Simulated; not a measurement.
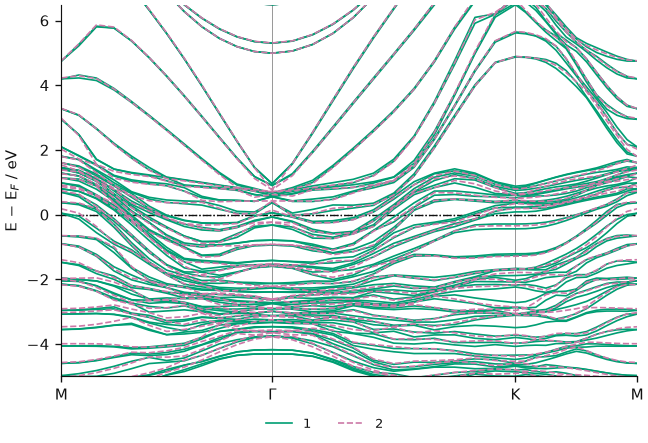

Band structures of a (001) slab cut from IrRu (P-6m2), ended by Ru above and Ir below, 6 atoms in the cell, by two methods on the same cell. Each is counted from its own Fermi level.

Which curve is which? The methods: PBE+SOC, PBE.

1 is PBE+SOC; 2 is PBE. PBE+SOC gives a metal and PBE gives a metal. Spin-orbit coupling splits levels that are degenerate without it.

Settings. PBE+SOC: DFT PBE, spin-orbit coupling, plane waves, PAW, 15×15×1 k mesh, 420 eV cutoff. PBE: DFT PBE, scalar-relativistic, plane waves, PAW, no spin polarisation, 15×15×1 k mesh, 420 eV cutoff, Gaussian smearing of 0.1 eV.

Of two timed runs behind this (inputs of 6 atoms), the shorter needed 47 s of wall time and the longer 6.4 min, on 2 threads of Arm Neoverse V1. The hosts were shared, and the program was a development build.
